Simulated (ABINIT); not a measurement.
# Converging GW for FeAs2 (Lollingite) in ABINIT

What does each rung of G0W0 on FeAs2 (Lollingite) cost, and what does it buy?

Program: ABINIT 10.8.3. Level of theory: LDA and many-body steps on it, plane waves. Results are calculated unless marked as measured.

## (1) The starting structure

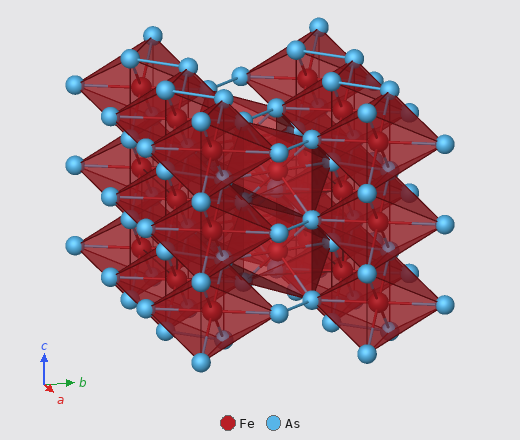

The cell as given, slightly off an axis (iron red, arsenic blue). 2×1×2 cells are drawn. Some periodic images of atoms are drawn too.

The cell and positions come from the Crystallography Open Database and are kept as given unless a step says otherwise.

## (2) Empty states on the mesh, 2×2×4 mesh, 300 bands

This step: ABINIT 10.8.3; DFT, LDA, plane waves, norm-conserving pseudopotentials.

The sums over transitions need many empty states on a uniform mesh; this step solves for them.

run.abi reads:

```
acell 3*1.0 Angstrom
rprim 
  5.301200000000 0.000000000000 0.000000000000
  0.000000000000 5.985800000000 0.000000000000
  0.000000000000 0.000000000000 2.882200000000
ntypat 2
znucl 26 33
natom 6
typat 1 1 2 2 2 2
xred 
  0.000000000000 0.000000000000 -0.000000000000
  0.500000000000 0.500000000000 0.500000000000
  0.176300000000 0.362400000000 -0.000000000000
  0.823700000000 0.637600000000 -0.000000000000
  0.676300000000 0.137600000000 0.500000000000
  0.323700000000 0.862400000000 0.500000000000
pp_dirpath "pseudos"
pseudos "Fe.upf, As.upf"
ecut 65
ngkpt 2 2 4
nshiftk 1
shiftk 0 0 0
kptopt 1
chksymbreak 0
iscf -2
irdden 1
istwfk *1
nband 300
nbdbuf 26
tolwfr 1e-09
nstep 60
prtvol 0
indata_prefix "in"
outdata_prefix "out"
tmpdata_prefix "tmp"
```

Launch:

```bash
> OMP_NUM_THREADS=1 mpirun -n 8 abinit run.abi > log
```

Numbers of over 12 decimals in the logs are rounded to 6 here.

The log of the run:

```text
.Version 10.8.3 of ABINIT. v10.8.2 released Aug 2026.

 Symmetries : space group Pn n m (# 58); Bravais oP (primitive ortho.)
[... echo of the input left out ...]
== DATASET  1 ==================================================================
-   mpi_nproc: 8, omp_nthreads: 1 (-1 if OMP is not activated)
-    --> not optimal distribution: autoparal keyword recommended in input file <--

--- !DatasetInfo
iteration_state: {dtset: 1, }
dimensions: {natom: 6, nkpt: 12, mband: 300, nsppol: 1, nspinor: 1, nspden: 1, mpw: 15496, }
cutoff_energies: {ecut:  65.0, pawecutdg:  -1.0, }
[...]
3.66876    3.70970    3.71384    3.72691    3.73220    3.74040    3.75220    3.76285
   3.78922    3.79687    3.81430    3.81899    3.82019    3.82267    3.83500    3.87368
   3.87876    3.88196    3.88956    3.93822
 prteigrs : prtvol=0 or 1, do not print more k-points.

== END DATASET(S) ==============================================================
================================================================================

 -outvars: echo values of variables after computation  --------
            nband         300
             nkpt          12
          spgroup          58
 [... the other variables as echoed above ...]

 Calculation completed.
```

The job ended after 8.8 min (8 MPI ranks of Arm Neoverse V2, shared host; peak memory 1.9 GiB; 70 min of CPU time).

This step gave:

```yaml
gap: 0.2727 eV
k_of_the_valence_top: 0, 0.5, 0.25
k_of_the_conduction_bottom: 0, 0, 0.25
least_direct_gap: 0.5777 eV
k_points_computed: 12
lowest_point_of_the_top_converged_band_above_the_valence_top: 87.7548 eV
```

On this mesh the gap is 0.273 eV.

The density comes from a self-consistent run that is not shown.

## (3) Screening, 2×2×4 mesh, 88 bands, screening to 76.2 eV

The RPA dielectric matrix is built and inverted for each q.

This step: RPA screening on LDA, plane waves, norm-conserving pseudopotentials.

run.abi, as its differences from that of step 2:

```diff
@@ -24,10 +24,11 @@
 chksymbreak 0
-iscf -2
-irdden 1
 istwfk *1
-nband 300
-nbdbuf 26
-tolwfr 1e-09
-nstep 60
-prtvol 0
+occopt 1
+irdwfk 1
+optdriver 3
+nband 88
+ecuteps 2.8
+inclvkb 2
+awtr 1
+symchi 1
 indata_prefix "in"
```

The log of the run:

```text
.Version 10.8.3 of ABINIT. v10.8.2 released Aug 2026.

 Symmetries : space group Pn n m (# 58); Bravais oP (primitive ortho.)
[... echo of the input left out ...]
== DATASET  1 ==================================================================
-   mpi_nproc: 8, omp_nthreads: 1 (-1 if OMP is not activated)

--- !DatasetInfo
iteration_state: {dtset: 1, }
dimensions: {natom: 6, nkpt: 12, mband: 88, nsppol: 1, nspinor: 1, nspden: 1, mpw: 15496, }
cutoff_energies: {ecut:  65.0, pawecutdg:  -1.0, }
electrons: {nelect:   1.24000000E+02, charge:   0.00000000E+00, occopt:   1.00000000E+00, tsmear:   1.00000000E-02, }

 SCREENING: Calculation of the susceptibility and dielectric matrices

 Based on a program developped by R.W. Godby, V. Olevano, G. Onida, and L. Reining.
 Incorporated in ABINIT by V. Olevano, G.-M. Rignanese, and M. Torrent.
.Using double precision arithmetic ; gwpc =  8

[... cell and pseudopotentials left out ...]
--------------------------------------------------------------------------------

 ==== K-mesh for the wavefunctions ====
 Number of points in the irreducible wedge :    12
[... list of points left out ...]
 Together with  8 symmetry operations and time-reversal symmetry
 yields    16 points in the full Brillouin Zone.

 ==== Q-mesh for the screening function ====
 Number of points in the irreducible wedge :    12
[... list of points left out ...]
 Together with  8 symmetry operations and time-reversal symmetry
 yields    16 points in the full Brillouin Zone.

 setmesh: FFT mesh size selected  =    50x   60x   30
          total number of points  =        90000

 vcoul_init : cutoff-mode = AUXILIARY_FUNCTION
 q-points for optical limit:   1
     1)      0.000010    0.000020    0.000030

- screening: taking advantage of time-reversal symmetry
- Maximum band index for partially occupied states nbvw = 62
- Remaining bands to be divided among processors   nbcw = 26
- Number of bands treated by each node ~3

 Number of electrons calculated from density =  124.0000; Expected =  124.0000
 average of density, n =  0.200911
 r_s =    1.0592
 omega_plasma =   43.2372 [eV]

 calculating chi0 at frequencies [eV] :
  1    0.000000E+00    0.000000E+00
  2    0.000000E+00    4.323723E+01

--------------------------------------------------------------------------------
  q-point number  1        q = ( 0.000000, 0.000000, 0.000000) [r.l.u.]
--------------------------------------------------------------------------------
[... chi0 elements left out ...]
 For q-point:  0.000010 0.000020 0.000030
  dielectric constant =  27.1397
  dielectric constant without local fields =  27.7826

  Average fulfillment of the sum rule on Im[epsilon] for q-point    1 :     14.98  [%]
[... wings left out ...]
  q-point number  2        q = ( 0.500000, 0.000000, 0.000000) [r.l.u.]
--------------------------------------------------------------------------------
[... chi0 elements left out ...]
  Average fulfillment of the sum rule on Im[epsilon] for q-point    2 :     19.75  [%]

 [... 10 further q-points ...]
```

The job ended after 92 s (8 MPI ranks; peak memory 11 GiB; 12 min of CPU time).

Numbers from this step:

```
ε∞ with local fields, on this mesh, along the program's q direction : 27.14
the same without local fields                                       : 27.78
plasma frequency                                                    : 43.24 eV
plane waves in the screening matrix                                 : 127
```

Local fields lower ε∞ by 2 %. On a Γ-centred mesh this coarse the value itself is usually too large, while a short band sum pulls it down.

## (4) 88 bands, 76.2 eV

The self-energy is evaluated for the states that the input lists, and the levels follow from it, in one-shot runs by the linearised quasiparticle equation.

This step: G0W0 on LDA, plane waves, norm-conserving pseudopotentials.

run.abi, as its differences from that of step 3:

```diff
@@ -27,8 +27,21 @@
 irdwfk 1
-optdriver 3
+optdriver 4
 nband 88
+gwcalctyp 0
+ecutsigx 65
+symsigma 1
+nkptgw 4
+kptgw 
+  0.0000000000 0.5000000000 0.2500000000
+  0.0000000000 0.0000000000 0.2500000000
+  0.5000000000 0.5000000000 0.5000000000
+  0.0000000000 0.0000000000 0.0000000000
+bdgw 
+  61 64
+  61 64
+  61 64
+  61 64
 ecuteps 2.8
-inclvkb 2
-awtr 1
-symchi 1
+irdscr 1
+ppmodel 1
 indata_prefix "in"
```

The log of the run:

```text
.Version 10.8.3 of ABINIT. v10.8.2 released Aug 2026.

 Symmetries : space group Pn n m (# 58); Bravais oP (primitive ortho.)
[... echo of the input left out ...]
== DATASET  1 ==================================================================
-   mpi_nproc: 8, omp_nthreads: 1 (-1 if OMP is not activated)

--- !DatasetInfo
iteration_state: {dtset: 1, }
dimensions: {natom: 6, nkpt: 12, mband: 88, nsppol: 1, nspinor: 1, nspden: 1, mpw: 15496, }
cutoff_energies: {ecut:  65.0, pawecutdg:  -1.0, }
electrons: {nelect:   1.24000000E+02, charge:   0.00000000E+00, occopt:   1.00000000E+00, tsmear:   1.00000000E-02, }

 SIGMA: Calculation of the GW corrections

 Based on a program developped by R.W. Godby, V. Olevano, G. Onida, and L. Reining.
 Incorporated in ABINIT by V. Olevano, G.-M. Rignanese, and M. Torrent.
.Using double precision arithmetic ; gwpc =  8

[... cell and pseudopotentials left out ...]
--------------------------------------------------------------------------------

 ==== K-mesh for the wavefunctions ====
 Number of points in the irreducible wedge :    12
[... list of points left out ...]
 Together with  8 symmetry operations and time-reversal symmetry
 yields    16 points in the full Brillouin Zone.

 ==== Q-mesh for screening function ====
 Number of points in the irreducible wedge :    12
[... list of points left out ...]
 Together with  8 symmetry operations and time-reversal symmetry
 yields    16 points in the full Brillouin Zone.

 vcoul_init : cutoff-mode = AUXILIARY_FUNCTION
 q-points for optical limit:   1
     1)      0.000010    0.000020    0.000030
 setmesh: FFT mesh size selected  =    90x   96x   48
          total number of points  =       414720

 Number of electrons calculated from density =  124.0000; Expected =  124.0000
 average of density, n =  0.200911
 r_s =    1.0592
 omega_plasma =   43.2372 [eV]

 === KS Band Gaps ===
  >>>> For spin  1
   Minimum direct gap =   0.5776 [eV], located at k-point      :   0.5000  0.5000  0.5000
   Fundamental gap    =   0.2725 [eV], Top of valence bands at :   0.0000  0.5000  0.2500
                                       Bottom of conduction at :   0.0000  0.0000  0.2500
 SIGMA fundamental parameters:
 PLASMON POLE MODEL  1
 number of plane-waves for SigmaX                15443
 number of plane-waves for SigmaC and W            127
 number of plane-waves for wavefunctions         15443
 number of bands                                    88
 number of independent spin polarizations            1
 number of spinorial components                      1
 number of k-points in IBZ                          12
 number of q-points in IBZ                          12
 number of symmetry operations                       8
 number of k-points in BZ                           16
 number of q-points in BZ                           16
 number of frequencies for dSigma/dE                 9
 frequency step for dSigma/dE [eV]                0.25
 number of omega for Sigma on real axis              0
 max omega for Sigma on real axis  [eV]           0.00
 zcut for avoiding poles [eV]                     0.10

 EPSILON^-1 parameters (SCR file):
 dimension of the eps^-1 matrix on file            127
 dimension of the eps^-1 matrix used               127
 number of plane-waves for wavefunctions         15443
 number of bands                                    88
 number of q-points in IBZ                          12
 number of frequencies                               2
 number of real frequencies                          1
 number of imag frequencies                          1

 matrix elements of self-energy operator (all in [eV])

 Perturbative Calculation

--- !SelfEnergy_ee
iteration_state: {dtset: 1, }
kpoint     : [   0.000,    0.500,    0.250, ]
spin       : 1
KS_gap     :    0.788
QP_gap     :    0.994
Delta_QP_KS:    0.206
data: !SigmaeeData |
     Band     E0 <VxcDFT>   SigX SigC(E0)      Z dSigC/dE  Sig(E)    E-E0       E
       61   9.792 -23.904 -26.891   4.611   0.723  -0.384 -22.730   1.174  10.966
       62   9.792 -23.904 -26.891   4.611   0.723  -0.384 -22.730   1.174  10.966
       63  10.580 -24.437 -21.702  -0.828   0.723  -0.383 -23.058   1.379  11.959
       64  10.580 -24.437 -21.702  -0.828   0.723  -0.383 -23.058   1.379  11.959

--- !SelfEnergy_ee
iteration_state: {dtset: 1, }
kpoint     : [   0.000,    0.000,    0.250, ]
spin       : 1
KS_gap     :    0.672
QP_gap     :    0.727
Delta_QP_KS:    0.055
data: !SigmaeeData |
     Band     E0 <VxcDFT>   SigX SigC(E0)      Z dSigC/dE  Sig(E)    E-E0       E
       61   9.230 -24.880 -29.154   5.964   0.702  -0.425 -23.693   1.186  10.416
       62   9.393 -25.937 -27.276   3.192   0.709  -0.411 -24.624   1.313  10.706
[...]
--- !SelfEnergy_ee
iteration_state: {dtset: 1, }
kpoint     : [   0.500,    0.500,    0.500, ]
spin       : 1
KS_gap     :    0.578
QP_gap     :    0.879
Delta_QP_KS:    0.302
data: !SigmaeeData |
     Band     E0 <VxcDFT>   SigX SigC(E0)      Z dSigC/dE  Sig(E)    E-E0       E
[...]
--- !SelfEnergy_ee
iteration_state: {dtset: 1, }
kpoint     : [   0.000,    0.000,    0.000, ]
spin       : 1
KS_gap     :    1.645
QP_gap     :    1.950
Delta_QP_KS:    0.305
data: !SigmaeeData |
     Band     E0 <VxcDFT>   SigX SigC(E0)      Z dSigC/dE  Sig(E)    E-E0       E
[...]
62   9.761 -27.657 -32.576   6.629   0.687  -0.455 -26.482   1.175  10.936
       63  11.406 -27.004 -23.531  -1.420   0.721  -0.387 -25.525   1.480  12.886
       64  12.282 -14.595 -10.086  -2.476   0.808  -0.238 -12.953   1.643  13.925

== END DATASET(S) ==============================================================
================================================================================

 -outvars: echo values of variables after computation  --------
           etotal      0.0000000000E+00
            nband          88
             nkpt          12
          spgroup          58
 [... the other variables as echoed above ...]

 Calculation completed.
```

Elapsed: 17 s, on 8 MPI ranks; peak memory 7.3 GiB.

Numbers from this step:

* G0W0 gap on the mesh: 0.4660 eV
* starting gap on the mesh: 0.2727 eV
* k of the valence top: 0, 0.5, 0.25
* k of the conduction bottom: 0, 0, 0.25
* Z at the valence top: 0.723
* Z at the conduction bottom: 0.712
* least direct G0W0 gap on the computed points: 0.7260 eV

The gap on the mesh goes from 0.27 eV to 0.47 eV, a correction of +0.19 eV.

## (5) Screening, 2×2×4 mesh, 148 bands, screening to 141.5 eV

This step: RPA screening on LDA, plane waves, norm-conserving pseudopotentials.

run.abi, as its differences from that of step 4:

```diff
@@ -27,21 +27,8 @@
 irdwfk 1
-optdriver 4
-nband 88
-gwcalctyp 0
-ecutsigx 65
-symsigma 1
-nkptgw 4
-kptgw 
-  0.0000000000 0.5000000000 0.2500000000
-  0.0000000000 0.0000000000 0.2500000000
-  0.5000000000 0.5000000000 0.5000000000
-  0.0000000000 0.0000000000 0.0000000000
-bdgw 
-  61 64
-  61 64
-  61 64
-  61 64
-ecuteps 2.8
-irdscr 1
-ppmodel 1
+optdriver 3
+nband 148
+ecuteps 5.2
+inclvkb 2
+awtr 1
+symchi 1
 indata_prefix "in"
@@ -49 +36,2 @@
 tmpdata_prefix "tmp"
+gwmem 10
```

The log of the run:

```text
.Version 10.8.3 of ABINIT. v10.8.2 released Aug 2026.

 Symmetries : space group Pn n m (# 58); Bravais oP (primitive ortho.)
[... echo of the input left out ...]
== DATASET  1 ==================================================================
-   mpi_nproc: 8, omp_nthreads: 1 (-1 if OMP is not activated)

--- !DatasetInfo
iteration_state: {dtset: 1, }
dimensions: {natom: 6, nkpt: 12, mband: 148, nsppol: 1, nspinor: 1, nspden: 1, mpw: 15496, }
cutoff_energies: {ecut:  65.0, pawecutdg:  -1.0, }
electrons: {nelect:   1.24000000E+02, charge:   0.00000000E+00, occopt:   1.00000000E+00, tsmear:   1.00000000E-02, }

 SCREENING: Calculation of the susceptibility and dielectric matrices

 Based on a program developped by R.W. Godby, V. Olevano, G. Onida, and L. Reining.
 Incorporated in ABINIT by V. Olevano, G.-M. Rignanese, and M. Torrent.
.Using double precision arithmetic ; gwpc =  8

[... cell and pseudopotentials left out ...]
--------------------------------------------------------------------------------

 ==== K-mesh for the wavefunctions ====
 Number of points in the irreducible wedge :    12
[... list of points left out ...]
 Together with  8 symmetry operations and time-reversal symmetry
 yields    16 points in the full Brillouin Zone.

 ==== Q-mesh for the screening function ====
 Number of points in the irreducible wedge :    12
[... list of points left out ...]
 Together with  8 symmetry operations and time-reversal symmetry
 yields    16 points in the full Brillouin Zone.

 setmesh: FFT mesh size selected  =    54x   60x   30
          total number of points  =        97200

 vcoul_init : cutoff-mode = AUXILIARY_FUNCTION
 q-points for optical limit:   1
     1)      0.000010    0.000020    0.000030

- screening: taking advantage of time-reversal symmetry
- Maximum band index for partially occupied states nbvw = 62
- Remaining bands to be divided among processors   nbcw = 86
- Number of bands treated by each node ~10

 Number of electrons calculated from density =  124.0000; Expected =  124.0000
 average of density, n =  0.200911
 r_s =    1.0592
 omega_plasma =   43.2372 [eV]

 calculating chi0 at frequencies [eV] :
  1    0.000000E+00    0.000000E+00
  2    0.000000E+00    4.323723E+01

--------------------------------------------------------------------------------
  q-point number  1        q = ( 0.000000, 0.000000, 0.000000) [r.l.u.]
--------------------------------------------------------------------------------
[... chi0 elements left out ...]
 For q-point:  0.000010 0.000020 0.000030
  dielectric constant =  26.8692
  dielectric constant without local fields =  27.8857

  Average fulfillment of the sum rule on Im[epsilon] for q-point    1 :     26.63  [%]
[... wings left out ...]
  q-point number  2        q = ( 0.500000, 0.000000, 0.000000) [r.l.u.]
--------------------------------------------------------------------------------
[... chi0 elements left out ...]
  Average fulfillment of the sum rule on Im[epsilon] for q-point    2 :     29.69  [%]

 [... 10 further q-points ...]
```

It took 5.2 min on 8 MPI ranks; peak memory 3.3 GiB.

This step gave:

| Item | Value |
| --- | --- |
| ε∞ with local fields, on this mesh, along the program's q direction | 26.87 |
| the same without local fields | 27.89 |
| plasma frequency | 43.24 eV |
| plane waves in the screening matrix | 345 |

(Part 1 of 2 ends here.)

[Paths, hosts, dates, memory and timing lines, banners, echoed tables and standing remarks are left out of the program output.]

[Logs are printed without paths, hosts, clocks, repeated set-up lines and the standing remarks that a program may print on its own settings, such as how far it seeks lower states.]

[Runs of the session that timed out or met a known fault of the program may be left out.]

[Hosts, paths, dates, database ids (printed as entryN), source tags and the programs' standing remarks are cut or masked in the printed files.]

[G0W0 gaps are taken among the corrected bands and points alone; a level outside them can change the order at an edge.]

[Where the unnamed code stands beside ABINIT at settings called matched, ABINIT's density can come from a denser mesh and the files from another edition; pairs whose starting gaps differed by over 0.03 eV were left out, so agreement reads better than it is.]
